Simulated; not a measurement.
**The cluster Ca2Si− (doublet): single points with varied inputs**

Aim: run the cluster Ca2Si− (doublet) under a spread of inputs, and see what each costs and gives.

Method: the settings change from run to run; program: unnamed code, Gaussian basis.

1 further run of the same task is left out (set aside as unsound or not needed). Runs told in other sessions of the task aren't counted.

### 1 The relaxed structure

The geometry comes from an earlier relaxation with B3LYP-D4 in a triple-zeta def2 set; it is a stationary point.

3 atoms, charge -1, spin multiplicity 2.

Atoms are counted from 1 here; the program's logs count them from 0.

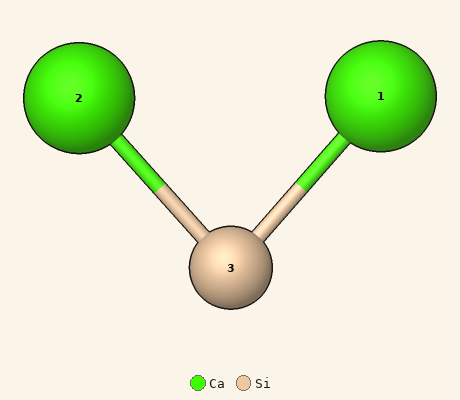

The structure; calcium green, silicon light orange; atoms are numbered from 1 in the order of the file.

### 2 BLYP/def2-TZVPD

Set apart from the defaults: multiplicity 4, restricted open-shell orbitals, coordinates scaled by 0.96, D3(BJ) dispersion, the search for lower states set to full.

in.yaml

```yaml
crystal:
  periodic: [false, false, false]
  atoms:
    - {symbol: Ca, position_ang: [0.013418, -0.036008, 0.003670]}
    - {symbol: Ca, position_ang: [-0.837429, 0.156673, 3.388793]}
    - {symbol: Si, position_ang: [0.254347, -1.779833, 1.968465]}
basis:
  gaussian: {orbitals: def2-TZVPD}
total_charge: -1
magnetization: {spin_polarized: false, initial_magnetization: 3}
hamiltonian: {xc: {name: BLYP}, dispersion: d3bj}
scf: {lower_state_search: full}
output: {forces: true}
```

Run with:

```console
$ dft run in.yaml --threads 4 --pin off --events-out ev --progress --plain --max-ram 3916MiB
```

Log:

```text
Functional definition: BLYP
  name "BLYP"
  cite "Becke, Phys. Rev. A 38, 3098 (1988) doi:10.1103/PhysRevA.38.3098"
  cite "Lee, Yang & Parr, Phys. Rev. B 37, 785 (1988) doi:10.1103/PhysRevB.37.785"
  parameter beta = 0.0042
  parameter a = 0.04918
  parameter b = 0.132
  parameter c = 0.2533
  parameter d = 0.349
  exchange = b88_x(beta = beta)
  correlation = lyp_c(a = a, b = b, c = c, d = d)
1009 factors; their error is unknown
mean field evaluation 1: about -44751.6580 eV, gradient 1.1e1 eV
mean field evaluation 2: about -44738.4659 eV, gradient 4.0e1 eV
mean field evaluation 4: about -44752.3133 eV, gradient 5.2e0 eV
mean field evaluation 8: about -44752.4963 eV, gradient 1.3e-1 eV
mean field evaluation 16: about -44752.4122 eV, gradient 9.6e-4 eV
mean field evaluation 32: about -44724.1597 eV, gradient 1.3e2 eV
mean field evaluation 64: about -44751.6684 eV, gradient 8.4e-5 eV
mean field evaluation 96: about -44751.6799 eV, gradient 1.6e-1 eV
mean field evaluation 128: about -44752.1364 eV, gradient 2.8e0 eV
mean field evaluation 160: about -44751.6197 eV, gradient 1.4e-1 eV
mean field evaluation 192: about -44724.1597 eV, gradient 1.3e2 eV
mean field evaluation 224: about -44720.4097 eV, gradient 1.7e2 eV
mean field evaluation 256: about -44709.0961 eV, gradient 1.9e2 eV
mean field evaluation 288: about -44696.8720 eV, gradient 2.3e2 eV
mean field evaluation 320: about -44749.8909 eV, gradient 2.1e1 eV
mean field evaluation 352: about -44724.1597 eV, gradient 1.3e2 eV
mean field evaluation 384: about -44752.4122 eV, gradient 1.7e-4 eV
mean field evaluation 416: about -44750.8098 eV, gradient 1.6e1 eV
mean field evaluation 448: about -44752.4964 eV, gradient 6.6e-2 eV
mean field evaluation 480: about -44752.4122 eV, gradient 5.4e-5 eV
mean field -44752.41216070 eV, -1644.6208126313 hartree, gradient 8.7e-6 eV, S^2 3.750000; 23 other end points of the search recorded, 0 dependent functions left out
the calculation of the forces begins
reference -44752.41239649 eV, -1644.6208212965 hartree; 29, 26 occupied and 86, 89 virtual orbitals, 1009 factors
Total energy: -44752.66159225 eV, -1644.6299790717 hartree
Atom 0 at     0.013418    -0.036008     0.003670 Å, force     0.008193     0.709623    -1.263837 eV/Å
Atom 1 at    -0.837429     0.156673     3.388793 Å, force    -0.569498     0.840447     1.034523 eV/Å
Atom 2 at     0.254347    -1.779833     1.968465 Å, force     0.561305    -1.550070     0.229314 eV/Å
Dipole moment:    -0.002639     0.007287    -0.001078 e Å
```

It took 35 s on 4 threads of Arm Neoverse V1, shared host.

Largest force 1.664 eV/Å.

### 3 BLYP/ANO-RCC-VTZP

This run has coordinates scaled by 1.05, D3(BJ) with three-body dispersion.

in.yaml

```yaml
crystal:
  periodic: [false, false, false]
  atoms:
    - {symbol: Ca, position_ang: [0.014676, -0.039384, 0.004014]}
    - {symbol: Ca, position_ang: [-0.915938, 0.171361, 3.706493]}
    - {symbol: Si, position_ang: [0.278192, -1.946693, 2.153008]}
basis:
  gaussian: {orbitals: ANO-RCC-VTZP}
total_charge: -1
magnetization: {spin_polarized: true, initial_magnetization: 1}
hamiltonian: {xc: {name: BLYP}, dispersion: d3bjatm}
scf: {omitted_lower_state_checks: [starts]}
```

Same command.

Log:

```text
Functional definition: BLYP
  name "BLYP"
  cite "Becke, Phys. Rev. A 38, 3098 (1988) doi:10.1103/PhysRevA.38.3098"
  cite "Lee, Yang & Parr, Phys. Rev. B 37, 785 (1988) doi:10.1103/PhysRevB.37.785"
  parameter beta = 0.0042
  parameter a = 0.04918
  parameter b = 0.132
  parameter c = 0.2533
  parameter d = 0.349
  exchange = b88_x(beta = beta)
  correlation = lyp_c(a = a, b = b, c = c, d = d)
these checks for a lower state are left out or cut short: starts
1085 factors; their error is unknown
mean field evaluation 1: about -44925.9244 eV, gradient 1.2e1 eV
mean field evaluation 2: about -44884.8028 eV, gradient 4.2e1 eV
mean field evaluation 4: about -44927.2482 eV, gradient 6.8e0 eV
mean field evaluation 8: about -44927.6046 eV, gradient 3.6e0 eV
mean field evaluation 16: about -44927.7165 eV, gradient 3.9e-1 eV
mean field evaluation 32: about -44927.7198 eV, gradient 8.5e-6 eV
mean field -44927.71984963 eV, -1651.0632513716 hartree, gradient 7.9e-6 eV, S^2 1.024444; 1 other end points of the search recorded, 0 dependent functions left out
reference -44927.72009050 eV, -1651.0632602234 hartree; 28, 27 occupied and 82, 83 virtual orbitals, 1085 factors
Total energy: -44927.98931562 eV, -1651.0731540642 hartree
Relativity: scalar
Checks for a lower state left out: starts
```

It took 15 s on 4 threads of Arm Neoverse V1, shared host.

⟨S²⟩ 1.024. The spin excess of 0.27 shows a contaminated determinant.

### 4 RPA/6-31G*

This run has atoms shaken by 0.03 Å, a grid of angular degree 47, correlated electrons set to all.

in.yaml

```yaml
crystal:
  periodic: [false, false, false]
  atoms:
    - {symbol: Ca, position_ang: [0.034242, -0.037859, -0.012236]}
    - {symbol: Ca, position_ang: [-0.912286, 0.147322, 3.536781]}
    - {symbol: Si, position_ang: [0.275848, -1.851172, 2.036570]}
basis:
  gaussian: {orbitals: "6-31G*", final_grid: {core_spheres: 20, valence_spheres: 16, degree: 47}}
total_charge: -1
magnetization: {spin_polarized: true, initial_magnetization: 1}
hamiltonian: {xc: {name: HF}}
correlation: {method: rpa, electrons: all}
scf: {omitted_lower_state_checks: [starts]}
```

Same command.

Log:

```text
Functional definition: HF
  name "HF"
  cite "Fock, Z. Phys. 61, 126 (1930) doi:10.1007/BF01340294"
  parent pbe
  exchange = exact_x
  correlation = 0
these checks for a lower state are left out or cut short: starts
877 factors; integrals over basis functions are off by at most 3.7e-4 eV
mean field evaluation 1: about -44687.9976 eV, gradient 5.1e0 eV
mean field evaluation 2: about -44688.0523 eV, gradient 5.1e0 eV
mean field evaluation 4: about -44688.7204 eV, gradient 1.4e0 eV
mean field evaluation 8: about -44688.8581 eV, gradient 5.3e-1 eV
mean field evaluation 16: about -44689.6018 eV, gradient 1.9e-1 eV
mean field evaluation 32: about -44689.6149 eV, gradient 2.0e-1 eV
mean field evaluation 64: about -44689.6374 eV, gradient 1.1e-1 eV
mean field -44689.65477361 eV, -1642.3145211944 hartree, gradient 5.4e-9 eV, S^2 2.334865; 2 other end points of the search recorded, 0 dependent functions left out
reference -44689.65477361 eV, -1642.3145211944 hartree; 28, 27 occupied and 61, 62 virtual orbitals, 877 factors
Total energy: -44702.92521602 eV, -1642.8022009577 hartree
Checks for a lower state left out: starts
```

Run time: 4.4 s. Hardware: 4 threads of Arm Neoverse V1, shared host.

⟨S²⟩ 2.335. The spin excess of 1.58 shows a contaminated determinant.

### 5 PBE0/x2c-TZVPPall

This run has finite nuclei, D4 dispersion.

in.yaml

```yaml
crystal:
  periodic: [false, false, false]
  atoms:
    - {symbol: Ca, position_ang: [0.013977, -0.037508, 0.003823]}
    - {symbol: Ca, position_ang: [-0.872322, 0.163201, 3.529993]}
    - {symbol: Si, position_ang: [0.264944, -1.853993, 2.050484]}
basis:
  gaussian: {orbitals: x2c-TZVPPall, nuclear_model: gaussian}
total_charge: -1
magnetization: {spin_polarized: true, initial_magnetization: 1}
hamiltonian: {xc: {name: PBE0}, dispersion: d4}
scf: {omitted_lower_state_checks: [starts]}
output: {forces: true}
```

Same command.

Log:

```text
Functional definition: PBE0
  name "PBE0"
  cite "Adamo & Barone, J. Chem. Phys. 110, 6158 (1999) doi:10.1063/1.478522"
  cite "Perdew, Burke & Ernzerhof, Phys. Rev. Lett. 77, 3865 (1996) doi:10.1103/PhysRevLett.77.3865"
  parent pbe
  parameter a = 0.25
  parameter kappa = 0.804
  parameter beta = 0.06672455060314922
  exchange = (1 - a)*pbe_x(kappa = kappa, mu = beta*pi^2/3) + a*exact_x
  correlation = pbe_c(beta = beta)
these checks for a lower state are left out or cut short: starts
1016 factors; integrals over basis functions are off by at most 5.9e-4 eV
mean field evaluation 1: about -44912.7191 eV, gradient 7.2e0 eV
mean field evaluation 2: about -44908.0173 eV, gradient 2.1e1 eV
mean field evaluation 4: about -44913.3296 eV, gradient 1.1e0 eV
mean field evaluation 8: about -44913.3960 eV, gradient 9.1e-2 eV
mean field evaluation 16: about -44913.3974 eV, gradient 3.9e-2 eV
mean field evaluation 32: about -44913.4045 eV, gradient 2.0e-6 eV
mean field -44913.40452184 eV, -1650.5371727784 hartree, gradient 1.2e-6 eV, S^2 0.929592; 0 other end points of the search recorded, 0 dependent functions left out
the calculation of the forces begins
reference -44913.40454548 eV, -1650.5371736474 hartree; 28, 27 occupied and 86, 87 virtual orbitals, 1016 factors
Total energy: -44913.48192651 eV, -1650.5400173477 hartree
Relativity: scalar
Atom 0 at     0.013977    -0.037508     0.003823 Å, force     0.000679    -0.027299     0.044276 eV/Å
Atom 1 at    -0.872322     0.163201     3.529993 Å, force     0.020737    -0.031841    -0.035527 eV/Å
Atom 2 at     0.264944    -1.853993     2.050484 Å, force    -0.021416     0.059140    -0.008749 eV/Å
Dipole moment:    -0.147622     0.407666    -0.060309 e Å
Checks for a lower state left out: starts
```

Run time: 9.5 s. Hardware: 4 threads of Arm Neoverse V1, shared host.

Largest force 0.064 eV/Å, ⟨S²⟩ 0.930. The spin excess of 0.18 shows a contaminated determinant.

### 6 All runs side by side

| level | charge | multiplicity | geometry | functions | energy (eV) | time |
| --- | --- | --- | --- | --- | --- | --- |
| BLYP/def2-TZVPD | -1 | 4 | scaled | 115 | -44752.662 | 35 s |
| BLYP/ANO-RCC-VTZP | -1 | 2 | scaled | 110 | -44927.989 | 15 s |
| RPA/6-31G* | -1 | 2 | shaken | 89 | -44702.925 | 4.4 s |
| PBE0/x2c-TZVPPall | -1 | 2 | relaxed | 114 | -44913.482 | 9.5 s |

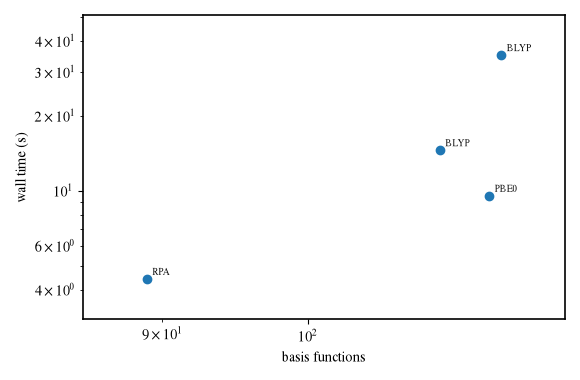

Wall time against the number of basis functions (shared host).

### 7 What came out

| quantity | value |
| --- | --- |
| runs | 4 |
| quickest | RPA/6-31G*, 4.4 s |
| slowest | BLYP/def2-TZVPD, 35 s |

In words: The runs differ in state or geometry as well as level, so their energies can't be set against each other. Run time spans a factor of 8, from RPA/6-31G* to BLYP/def2-TZVPD. The jobs differ in tasks and options as well as level. At the B3LYP-D4/def2-TZVPD geometry and in the same state, the sound runs without point charges leave forces up to 0.06 eV/Å (PBE0/x2c-TZVPPall).
